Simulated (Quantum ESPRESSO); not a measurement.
# Monolayer T-PbI2, strain +1 %: surface electronic structure, part 3 of 3

Aim: the bands that angle-resolved photoemission would see on monolayer T-PbI2, strain +1 %, and the vacuum level. Spin–orbit coupling is left out of the bands unless a step names it.

Quantum ESPRESSO 7.5; DFT, PBEsol, plane waves, ultrasoft GBRV pseudopotentials, scalar-relativistic.

So far, gap on the path (eV): step 4 (planar potential and vacuum level) 2.38.

**5. Bands by layer**

The bands are solved at chosen points on the fixed potential, and their plane-wave coefficients give each state's share by layer.

The input, bands.in:

```
&control
  calculation = 'bands'
  prefix = 'pes'
  outdir = './tmp'
  pseudo_dir = './pp'
  verbosity = 'high'
/
&system
  ibrav = 0
  nat = 3
  ntyp = 2
  ecutwfc = 40.0
  ecutrho = 200.0
  occupations = 'smearing'
  nbnd = 23
  smearing = 'fd'
  degauss = 0.00147
/
&electrons
  conv_thr = 1.8e-08
  mixing_beta = 0.3
  electron_maxstep = 120
  mixing_mode = 'local-TF'
  diago_full_acc = .true.
/
ATOMIC_SPECIES
I 126.9045 i_pbesol_v1.uspp.F.UPF
Pb 207.2000 pb_pbesol_v1.uspp.F.UPF
CELL_PARAMETERS angstrom
 4.600550230 0.000000000 0.000000000
 -2.300275120 3.984191510 0.000000000
 0.000000000 0.000000000 18.697809280
ATOMIC_POSITIONS crystal
I 0.333333330 0.666666670 0.596798110
Pb 0.000000000 0.000000000 0.500000000
I 0.666666670 0.333333330 0.403201890
K_POINTS crystal
48
 0.33333333 0.33333333 0.00000000 1
 0.31666667 0.31666667 0.00000000 1
 0.30000000 0.30000000 0.00000000 1
 0.28333333 0.28333333 0.00000000 1
 0.26666667 0.26666667 0.00000000 1
 0.25000000 0.25000000 0.00000000 1
 ! [... 40 more points ...]
 0.36666667 0.26666667 0.00000000 1
 0.35000000 0.30000000 0.00000000 1
```

Launch:

```bash
OMP_NUM_THREADS=1 mpirun -n 4 pw.x -nk 4 -in bands.in > bands.out
```

What it wrote:

```text
[banner, memory and clock lines left out]
Program PWSCF v.7.5 starts

          URL

     Atomic positions and unit cell read from directory:
     ./tmp/pes.save/

     Message from routine setup:
     using ibrav=0 with symmetry is DISCOURAGED, use correct ibrav instead

     G-vector sticks info

     bravais-lattice index     =            0
     lattice parameter (alat)  =       8.6938  a.u.
     unit-cell volume          =    2312.7959 (a.u.)^3
     number of atoms/cell      =            3
     number of atomic types    =            2
     number of electrons       =        28.00
     number of Kohn-Sham states=           23
     kinetic-energy cutoff     =      40.0000  Ry
     charge density cutoff     =     200.0000  Ry
     Exchange-correlation= SLA  PW   PSX  PSC
                           (   1   4  10   8   0   0   0)

     celldm(1)=   8.693780  celldm(2)=   0.000000  celldm(3)=   0.000000
     celldm(4)=   0.000000  celldm(5)=   0.000000  celldm(6)=   0.000000

     crystal axes: (cart. coord. in units of alat)
               a(1) = (   1.000000   0.000000   0.000000 )
               a(2) = (  -0.500000   0.866025   0.000000 )
               a(3) = (   0.000000   0.000000   4.064255 )

     reciprocal axes: (cart. coord. in units 2 pi/alat)
               b(1) = (  1.000000  0.577351 -0.000000 )
               b(2) = (  0.000000  1.154701  0.000000 )
               b(3) = (  0.000000 -0.000000  0.246048 )

     PseudoPot. # 1 for I  read from file:
     ./pp/i_pbesol_v1.uspp.F.UPF
     Pseudo is Ultrasoft + core correction, Zval =  7.0
     Generated by new atomic code, or converted to UPF format
     Using radial grid of  893 points,  6 beta functions with:
                l(1) =   0
                l(2) =   0
                l(3) =   1
                l(4) =   1
                l(5) =   2
                l(6) =   2
     Q(r) pseudized with  8 coefficients,  rinner =    1.500   1.500   1.500
                                                       1.500   1.500

     PseudoPot. # 2 for Pb read from file:
     ./pp/pb_pbesol_v1.uspp.F.UPF
     Pseudo is Ultrasoft + core correction, Zval = 14.0
     Generated by new atomic code, or converted to UPF format
     Using radial grid of  899 points,  6 beta functions with:
                l(1) =   0
                l(2) =   0
                l(3) =   1
                l(4) =   1
                l(5) =   2
                l(6) =   2
     Q(r) pseudized with  6 coefficients,  rinner =    1.000   1.000   1.000
                                                       1.000   1.000

     atomic species   valence    mass     pseudopotential
     I                 7.00   126.90450     I ( 1.00)
     Pb               14.00   207.20000     Pb( 1.00)

     12 Sym. Ops., with inversion, found

                                    s                        frac. trans.

      isym =  1     identity

 cryst.   s( 1) = (     1          0          0      )
                  (     0          1          0      )
                  (     0          0          1      )

 cart.    s( 1) = (  1.0000000 -0.0000000  0.0000000 )
                  (  0.0000000  1.0000000  0.0000000 )
                  (  0.0000000  0.0000000  1.0000000 )

      isym =  2     180 deg rotation - cart. axis [1,0,0]

 cryst.   s( 2) = (     1          0          0      )
                  (    -1         -1          0      )
                  (     0          0         -1      )

 cart.    s( 2) = (  1.0000000  0.0000000  0.0000000 )
                  (  0.0000000 -1.0000000  0.0000000 )
                  (  0.0000000  0.0000000 -1.0000000 )

      isym =  3     120 deg rotation - cryst. axis [0,0,1]

 cryst.   s( 3) = (     0          1          0      )
                  (    -1         -1          0      )
                  (     0          0          1      )

 cart.    s( 3) = ( -0.5000000 -0.8660258  0.0000000 )
                  (  0.8660250 -0.5000000  0.0000000 )
                  (  0.0000000  0.0000000  1.0000000 )

      isym =  4     120 deg rotation - cryst. axis [0,0,-1]

 cryst.   s( 4) = (    -1         -1          0      )
                  (     1          0          0      )
                  (     0          0          1      )

 cart.    s( 4) = ( -0.5000000  0.8660258  0.0000000 )
                  ( -0.8660250 -0.5000000  0.0000000 )
                  (  0.0000000  0.0000000  1.0000000 )

      isym =  5     180 deg rotation - cryst. axis [0,1,0]

 cryst.   s( 5) = (    -1         -1          0      )
[...]
cart.    s( 5) = ( -0.5000000 -0.8660258  0.0000000 )
[...]
isym =  6     180 deg rotation - cryst. axis [1,1,0]

 cryst.   s( 6) = (     0          1          0      )
[...]
cart.    s( 6) = ( -0.5000000  0.8660258  0.0000000 )
[...]
isym =  7     inversion

 cryst.   s( 7) = (    -1          0          0      )
[...]
cart.    s( 7) = ( -1.0000000  0.0000000  0.0000000 )
[...]
isym =  8     inv. 180 deg rotation - cart. axis [1,0,0]

 cryst.   s( 8) = (    -1          0          0      )
[...]
cart.    s( 8) = ( -1.0000000 -0.0000000  0.0000000 )
[...]
isym =  9     inv. 120 deg rotation - cryst. axis [0,0,1]

 cryst.   s( 9) = (     0         -1          0      )
[...]
cart.    s( 9) = (  0.5000000  0.8660258  0.0000000 )
[...]
isym = 10     inv. 120 deg rotation - cryst. axis [0,0,-1]

 cryst.   s(10) = (     1          1          0      )
[...]
cart.    s(10) = (  0.5000000 -0.8660258  0.0000000 )
[...]
isym = 11     inv. 180 deg rotation - cryst. axis [0,1,0]

 cryst.   s(11) = (     1          1          0      )
                  (     0         -1          0      )
                  (     0          0          1      )

 cart.    s(11) = (  0.5000000  0.8660258  0.0000000 )
                  (  0.8660250 -0.5000000  0.0000000 )
                  (  0.0000000  0.0000000  1.0000000 )

      isym = 12     inv. 180 deg rotation - cryst. axis [1,1,0]

 cryst.   s(12) = (     0         -1          0      )
                  (    -1          0          0      )
                  (     0          0          1      )

 cart.    s(12) = (  0.5000000 -0.8660258  0.0000000 )
                  ( -0.8660250 -0.5000000  0.0000000 )
                  (  0.0000000  0.0000000  1.0000000 )

   Cartesian axes

     site n.     atom                  positions (alat units)
         1        I      tau(   1) = (  -0.0000000   0.5773500   2.4255397  )
[...]
cryst. coord.
[...]
k(   41) = (   0.4666667   0.0666667   0.0000000), wk =   0.0416667
        k(   42) = (   0.4500000   0.1000000   0.0000000), wk =   0.0416667
        k(   43) = (   0.4333333   0.1333333   0.0000000), wk =   0.0416667
        k(   44) = (   0.4166667   0.1666667   0.0000000), wk =   0.0416667
        k(   45) = (   0.4000000   0.2000000   0.0000000), wk =   0.0416667
        k(   46) = (   0.3833333   0.2333333   0.0000000), wk =   0.0416667
        k(   47) = (   0.3666667   0.2666667   0.0000000), wk =   0.0416667
        k(   48) = (   0.3500000   0.3000000   0.0000000), wk =   0.0416667

     Dense  grid:   110469 G-vectors     FFT dimensions: (  40,  40, 160)

     Smooth grid:    79241 G-vectors     FFT dimensions: (  36,  36, 144)

     Dynamical RAM for                 wfc:       3.47 MB

     Dynamical RAM for     wfc (w. buffer):       3.47 MB

     Dynamical RAM for           str. fact:       3.37 MB

     Dynamical RAM for           local pot:       0.00 MB

     Dynamical RAM for          nlocal pot:       8.14 MB

     Dynamical RAM for                qrad:       2.27 MB

     Dynamical RAM for          rho,v,vnew:      10.92 MB

     Dynamical RAM for           G-vectors:       6.93 MB

     Dynamical RAM for          h,s,v(r/c):       0.10 MB

     Dynamical RAM for          <psi|beta>:       0.02 MB

     Dynamical RAM for                 psi:       6.93 MB

     Dynamical RAM for                hpsi:       6.93 MB

     Dynamical RAM for                spsi:       6.93 MB

     Dynamical RAM for      wfcinit/wfcrot:       6.95 MB

     Dynamical RAM for           addusdens:      80.49 MB

     Check: negative core charge=   -0.000004

     The potential is recalculated from file :
     ./tmp/pes.save/charge-density

     negative rho (up, down):  1.750E-02 0.000E+00
     Starting wfcs are   17 randomized atomic wfcs +    6 random wfcs

     Band Structure Calculation
     Davidson diagonalization with overlap

     Computing kpt #:     1  of    12 on this pool

     Computing kpt #:     2  of    12 on this pool
     c_bands:  2 eigenvalues not converged

     Computing kpt #:     3  of    12 on this pool

     Computing kpt #:     4  of    12 on this pool

     Computing kpt #:     5  of    12 on this pool

     Computing kpt #:     6  of    12 on this pool

     Computing kpt #:     7  of    12 on this pool
     c_bands:  1 eigenvalues not converged

     Computing kpt #:     8  of    12 on this pool

     Computing kpt #:     9  of    12 on this pool

     Computing kpt #:    10  of    12 on this pool

     Computing kpt #:    11  of    12 on this pool

     Computing kpt #:    12  of    12 on this pool

     ethr =  6.43E-11,  avg # of iterations =110.1

     End of band structure calculation

          k = 0.3333 0.5774 0.0000 (  9867 PWs)   bands (ev):

   -18.5809 -18.5809 -18.5361 -18.5332 -18.5332 -13.9058 -13.9058 -10.0509
    -5.2592  -5.2592  -4.9624  -3.6228  -3.6228  -2.8286   1.3434   1.3434
     1.8449   4.3209   4.6775   4.6775   5.0594   5.7027   5.7027

          k = 0.3167 0.5485 0.0000 (  9861 PWs)   bands (ev):

   -18.5839 -18.5778 -18.5363 -18.5344 -18.5319 -13.9253 -13.8905 -10.0474
    -5.2657  -5.2626  -4.9331  -3.6574  -3.5897  -2.8297   1.3064   1.3712
     1.8328   4.2765   4.5485   4.7876   5.0592   5.6857   5.7715

          k = 0.3000 0.5196 0.0000 (  9843 PWs)   bands (ev):

   -18.5865 -18.5748 -18.5368 -18.5354 -18.5305 -13.9507 -13.8780 -10.0362
    -5.2925  -5.2483  -4.8615  -3.6961  -3.5551  -2.8308   1.2577   1.3936
     1.7993   4.2055   4.3929   4.8172   5.0491   5.6886   5.6997

          k = 0.2833 0.4907 0.0000 (  9863 PWs)   bands (ev):

   -18.5884 -18.5720 -18.5374 -18.5364 -18.5294 -13.9824 -13.8691 -10.0163
    -5.3160  -5.2185  -4.7695  -3.7350  -3.5221  -2.8303   1.2024   1.4054
     1.7505   4.1408   4.2283   4.7632   5.0065   5.5176   5.6945

          k = 0.2667 0.4619 0.0000 (  9851 PWs)   bands (ev):

   -18.5897 -18.5694 -18.5380 -18.5373 -18.5285 -14.0200 -13.8643  -9.9872
    -5.3248  -5.1758  -4.6680  -3.7691  -3.4930  -2.8275   1.1436   1.4025
     1.6934   4.0684   4.0906   4.6638   4.9147   5.3485   5.7182

          k = 0.2500 0.4330 0.0000 (  9883 PWs)   bands (ev):

   -18.5903 -18.5670 -18.5387 -18.5380 -18.5280 -14.0630 -13.8637  -9.9492
    -5.3137  -5.1234  -4.5617  -3.7935  -3.4698  -2.8226   1.0828   1.3819
     1.6339   3.9219   4.0564   4.5423   4.7798   5.2057   5.7620

          k = 0.2333 0.4041 0.0000 (  9871 PWs)   bands (ev):

   -18.5902 -18.5649 -18.5394 -18.5386 -18.5278 -14.1107 -13.8675  -9.9028
    -5.2807  -5.0641  -4.4539  -3.8038  -3.4538  -2.8160   1.0198   1.3421
     1.5767   3.7939   4.0345   4.4138   4.6199   5.0905   5.7972

          k = 0.2167 0.3753 0.0000 (  9885 PWs)   bands (ev):

   -18.5894 -18.5631 -18.5401 -18.5390 -18.5280 -14.1619 -13.8756  -9.8493
    -5.2247  -5.0004  -4.3466  -3.7970  -3.4456  -2.8081   0.9532   1.2832
     1.5248   3.6876   4.0097   4.3008   4.4510   4.9958   5.7068

          k = 0.2000 0.3464 0.0000 (  9871 PWs)   bands (ev):

[...]
1.4779   3.6043   3.9469   4.2433   4.2850   4.9094   5.5939

          k = 0.1833 0.3175 0.0000 (  9877 PWs)   bands (ev):

[...]
1.4325   3.5432   3.8356   4.1322   4.2535   4.8197   5.5139

          k = 0.1667 0.2887 0.0000 (  9877 PWs)   bands (ev):

[...]
1.3820   3.4994   3.7051   4.0058   4.2996   4.7228   5.4083

          k = 0.1500 0.2598 0.0000 (  9883 PWs)   bands (ev):

[...]
1.3190   3.4627   3.5730   3.9229   4.3505   4.6291   5.2784

          k = 0.1333 0.2309 0.0000 (  9875 PWs)   bands (ev):

[...]
1.2383   3.4214   3.4460   3.9002   4.3545   4.5807   5.1756

          k = 0.1167 0.2021 0.0000 (  9875 PWs)   bands (ev):

[...]
1.1404   3.3267   3.3742   3.9408   4.2743   4.6050   5.1078

          k = 0.1000 0.1732 0.0000 (  9869 PWs)   bands (ev):

[...]
1.0326   3.2162   3.3282   4.0346   4.1580   4.6418   5.0772

          k = 0.0833 0.1443 0.0000 (  9873 PWs)   bands (ev):

[...]
0.9269   3.1150   3.2887   4.0331   4.1700   4.6537   5.0799

[...]
k = 0.4667 0.3464 0.0000 (  9890 PWs)   bands (ev):

[...]
1.7108   3.0008   4.9415   4.9460   5.1555   5.3609   5.8866

          k = 0.4500 0.3753 0.0000 (  9890 PWs)   bands (ev):

[...]
1.7136   3.0871   4.9526   4.9547   5.2325   5.3416   5.8429

          k = 0.4333 0.4041 0.0000 (  9904 PWs)   bands (ev):

[...]
1.7182   3.2079   4.9454   4.9701   5.2857   5.3311   5.7482

          k = 0.4167 0.4330 0.0000 (  9912 PWs)   bands (ev):

[...]
1.7262   3.3634   4.9174   4.9836   5.1875   5.4387   5.7185

          k = 0.4000 0.4619 0.0000 (  9888 PWs)   bands (ev):

   -18.5935 -18.5670 -18.5411 -18.5334 -18.5284 -13.9801 -13.8762 -10.0162
    -5.4712  -5.0510  -4.7019  -3.6688  -3.5564  -2.9093   1.1855   1.2838
     1.7412   3.5526   4.8640   4.9810   5.0883   5.5425   5.7411

          k = 0.3833 0.4907 0.0000 (  9888 PWs)   bands (ev):

   -18.5905 -18.5705 -18.5395 -18.5337 -18.5296 -13.9614 -13.8780 -10.0290
    -5.4112  -5.1316  -4.7840  -3.6782  -3.5628  -2.8666   1.2814   1.2908
     1.7673   3.7715   4.7874   4.9233   5.0543   5.6263   5.7894

          k = 0.3667 0.5196 0.0000 (  9873 PWs)   bands (ev):

   -18.5874 -18.5741 -18.5379 -18.5340 -18.5308 -13.9421 -13.8830 -10.0400
    -5.3485  -5.1939  -4.8664  -3.6711  -3.5753  -2.8419   1.2932   1.3478
     1.8023   4.0091   4.6999   4.8464   5.0564   5.6720   5.8223

          k = 0.3500 0.5485 0.0000 (  9877 PWs)   bands (ev):

   -18.5842 -18.5776 -18.5365 -18.5340 -18.5320 -13.9233 -13.8919 -10.0479
    -5.2917  -5.2366  -4.9339  -3.6513  -3.5952  -2.8311   1.3155   1.3609
     1.8330   4.2287   4.6343   4.7713   5.0593   5.6849   5.7661

     XML data file, pseudopotentials, collected wavefunctions

                                        0.00s GPU  (    1367 calls)
```

Wall time 99 s (4 MPI ranks of Arm Neoverse V1, shared host); 6.6 min of CPU time.

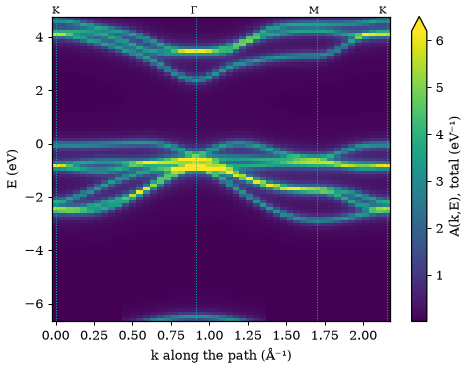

A(k,E), total over k along the path and E. Zero: valence-band maximum.

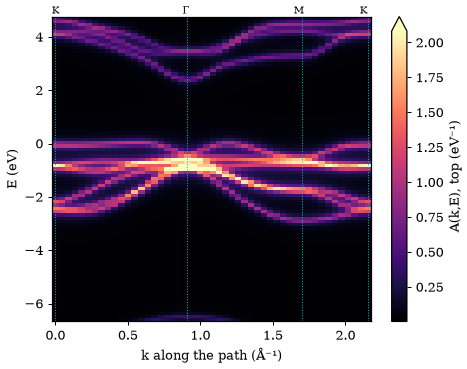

A(k,E), top over k along the path and E. Zero: valence-band maximum.

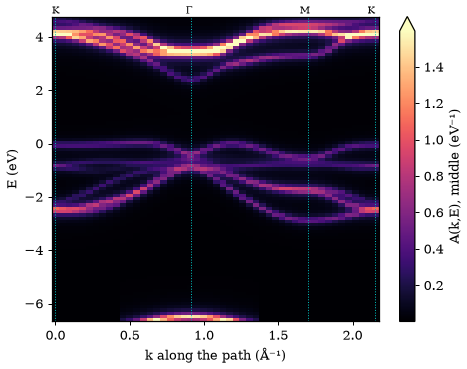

A(k,E), middle over k along the path and E. Zero: valence-band maximum.

Peaks of A(k,E) at the labelled points: for each region the eleven nearest the zero at most, each over 6 % of that point's highest, and the highest may be left out; weight and spread sum the levels within three half widths or 0.3 eV, so near peaks share levels. Peaks of the spectral function, the first 40 of 52 rows:

| point | weight on | E (eV) | A (1/eV) | weight near the peak | rms spread of levels (eV) |
| --- | --- | --- | --- | --- | --- |
| K | total | -2.47 | 6.666 | 3 | 0.14 |
| K | total | -2.19 | 3.889 | 3 | 0.14 |
| K | total | -0.85 | 6.444 | 2 | 0 |
| K | total | -0.05 | 3.305 | 1 | 0 |
| K | total | 4.13 | 6.451 | 2 | 0 |
| K | total | 4.63 | 3.41 | 1 | 0 |
| K | top | -2.47 | 1.809 | 0.883 | 0.145 |
| K | top | -2.19 | 1.304 | 0.883 | 0.145 |
| K | top | -0.85 | 2.199 | 0.683 | 0 |
| K | top | -0.05 | 1.212 | 0.368 | 0 |
| K | top | 4.13 | 1.272 | 0.392 | 0 |
| K | top | 4.63 | 0.872 | 0.26 | 0 |
| K | middle | -2.49 | 1.344 | 0.421 | 0 |
| K | middle | -0.85 | 0.52 | 0.16 | 0 |
| K | middle | -0.05 | 0.415 | 0.126 | 0 |
| K | middle | 4.13 | 2.492 | 0.785 | 0 |
| K | middle | 4.61 | 0.372 | 0.086 | 0 |
| Γ | total | -6.51 | 3.174 | 1 | 0 |
| Γ | total | -0.87 | 9.038 | 5 | 0.146 |
| Γ | total | -0.59 | 8.062 | 5 | 0.175 |
| Γ | total | 2.41 | 3.25 | 1 | 0 |
| Γ | total | 3.45 | 6.421 | 2 | 0 |
| Γ | top | -6.51 | 0.409 | 0.129 | 0 |
| Γ | top | -0.85 | 3.042 | 1.751 | 0.146 |
| Γ | top | -0.59 | 2.925 | 1.689 | 0.164 |
| Γ | top | 2.41 | 0.726 | 0.224 | 0 |
| Γ | top | 3.45 | 0.869 | 0.268 | 0 |
| Γ | middle | -6.51 | 1.556 | 0.491 | 0 |
| Γ | middle | -0.87 | 0.784 | 0.355 | 0.132 |
| Γ | middle | -0.59 | 0.505 | 0.464 | 0.206 |
| Γ | middle | -0.39 | 0.735 | 0.29 | 0.092 |
| Γ | middle | 2.41 | 0.407 | 0.12 | 0 |
| Γ | middle | 3.45 | 2.848 | 0.893 | 0 |
| M | total | -2.87 | 3.245 | 1 | 0 |
| M | total | -1.73 | 6.035 | 2 | 0.026 |
| M | total | -0.67 | 5.82 | 3 | 0.099 |
| M | total | 3.29 | 3.254 | 1 | 0 |
| M | total | 4.23 | 3.642 | 2 | 0.132 |
| M | total | 4.49 | 3.619 | 2 | 0.132 |
| M | top | -2.87 | 0.93 | 0.286 | 0 |

States with weight above 0.08 nearest the zero at K of the zone, within the window kept, -6.9 to 4.6 eV (levels that the program groups as degenerate share a row):

| E (eV) | weight, total | weight, top | weight, middle |
| --- | --- | --- | --- |
| -2.48 | 2.00 | 0.53 | 0.42 |
| -2.18 | 1.00 | 0.35 | 0.04 |
| -0.84 | 2.00 | 0.68 | 0.16 |
| -0.05 | 1.00 | 0.37 | 0.13 |
| 4.12 | 2.00 | 0.39 | 0.79 |
| 4.62 | 1.00 | 0.26 | 0.09 |

States with weight above 0.08 nearest the zero at Γ of the zone, within the window kept, -6.9 to 4.6 eV (levels that the program groups as degenerate share a row):

```
E (eV)  weight, total  weight, top  weight, middle
 -6.50           1.00         0.13            0.49
 -0.95           1.00         0.30            0.09
 -0.85           2.00         0.69            0.17
 -0.59           2.00         0.76            0.09
 -0.39           1.00         0.24            0.20
  2.40           1.00         0.22            0.12
  3.45           2.00         0.27            0.89
```

States with weight above 0.08 nearest the zero at M of the zone, within the window kept, -6.9 to 4.6 eV (levels that the program groups as degenerate share a row):

```
E (eV)  weight, total  weight, top  weight, middle
 -2.88           1.00         0.29            0.17
 -1.77           1.00         0.29            0.15
 -1.71           1.00         0.29            0.16
 -0.78           1.00         0.34            0.09
 -0.66           1.00         0.40            0.02
 -0.54           1.00         0.31            0.16
  3.29           1.00         0.23            0.18
  4.22           1.00         0.18            0.46
  4.49           1.00         0.25            0.24
```

**6. Summary of results**

| Property | Result |
| --- | --- |
| ionisation potential | 6.39 eV |
| electron affinity (Kohn–Sham) | 4.01 eV |

The valence top of monolayer T-PbI2, strain +1 % lies 6.39 eV below the vacuum and the lowest empty level 4.01 eV. The gap on the path is indirect, from a point between K and Γ to Γ. The strain counts from the parent's lattice, not from this functional's own. Where the k-mesh misses a band edge that the path finds, ionisation potential and affinity are moved to the path's edges (step: bands potential). Spin–orbit coupling is left out, which matters for the heavy atoms here. The affinity uses the Kohn–Sham gap, which is too small, so the true affinity is lower and the true ionisation potential usually higher.

[Logs are printed without paths, hosts, clocks, repeated set-up lines and the standing remarks that a program may print on its own settings, such as how far it seeks lower states.]

[Hosts, paths, dates, database ids (printed as entryN), source tags and the programs' standing remarks are cut or masked in the printed files.]

[Maps of the electrostatic potential energy from the unnamed code leave out the sawtooth potential of an applied field or a dipole correction, so their vacuum need not be flat; work functions include it.]
